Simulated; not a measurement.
# HfO₂: what Al Kα photoemission sees of the valence band

HfO₂ (space group Pca2₁, No. 29), with a = 5.219 Å, b = 5.005 Å and c = 5.033 Å. Computed with PBEsol (a plane-wave cutoff of 420 eV and 4 × 6 × 6 k-points); the density of states was taken on 8 × 8 × 8 k-points. Each shell's density of states is weighted with its atomic cross section and its angular factor (linearly polarised light, analyser at 0°) and broadened (Gaussian of 0.6 eV, Lorentzian of 0.05 eV growing by 0.05 eV per eV of depth).

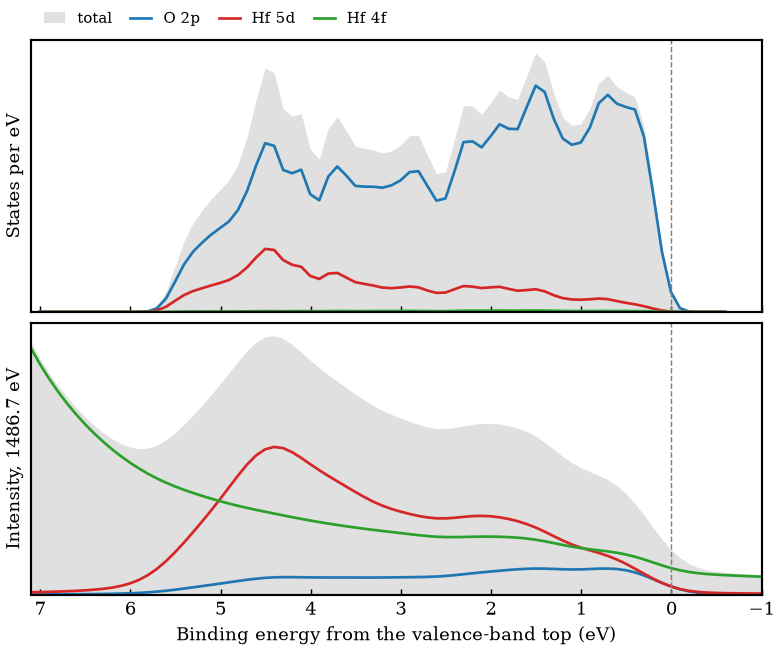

Of the filled states in the plot 81 % are O 2p, but they give 15 % of the intensity that these states yield at 1486.7 eV, since their cross section per electron is small. In the plot the spectrum peaks at 2.0 eV (Hf 5d, 46 %) and 4.4 eV (Hf 5d, 57 %). Other strong lines lie outside the plot: Hf 4f at 10.1 eV and O 2s at 16.2 eV. Measured levels of such inner shells lie deeper. Spin–orbit coupling, left out here, splits the Hf 4f line. With the lifetime broadening chosen here, their tails reach into the plot and count in the shares.

Kohn–Sham levels stand in for ionisation energies here, which is an approximation. Spin–orbit coupling is left out; it splits the Hf 4f level in two, over 1 eV apart. PBEsol also puts this level too high.

Run time: 33 s on 4 threads of AMD EPYC 9B45 (Zen 5), shared host (SCF, bands and DOS, PBEsol, HfO2, 12 atoms, k-mesh 4×6×6, cutoff 420 eV, dense mesh 8×8×8).
